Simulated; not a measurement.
# VPbO₃ seen along its three axes

VPbO₃, tetragonal, space group P4mm (No. 99); a = 3.796 Å and c = 4.752 Å. This is the relaxed structure, by PBE with D3(BJ) dispersion.

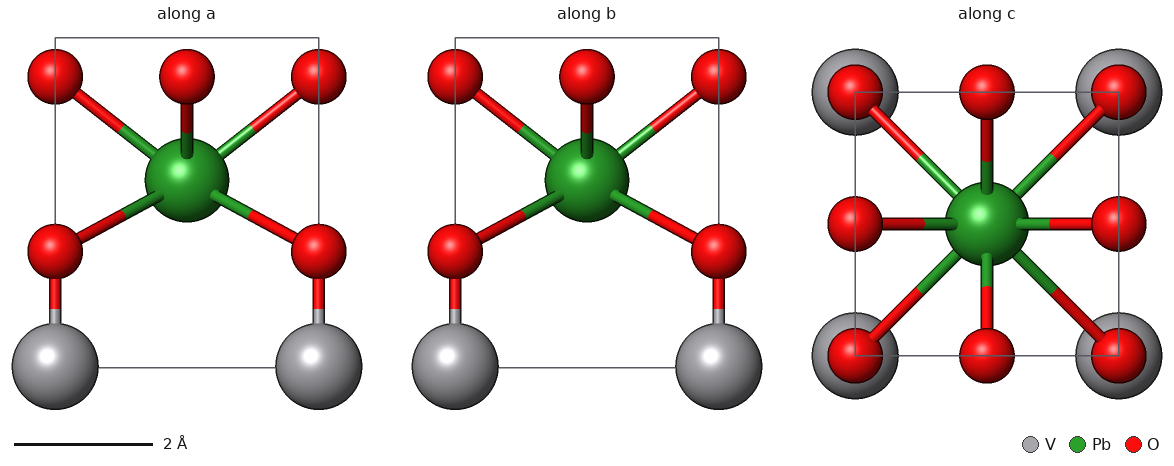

Down c the outline of the cell is a square, 3.80 Å on a side. The other two views show the cell's height c = 4.75 Å.

Atoms that lie behind one another merge in such a view: the 13 balls drawn show at 8 places down a, 8 places down b and 9 places down c.

Cost of the run (cell relaxation, PBE+D3(BJ), spin-polarised, VPbO3, 10 atoms, k-mesh 6×6×6, cutoff 420 eV): 62 s of wall time on 8 threads of Arm Neoverse V1, shared host.
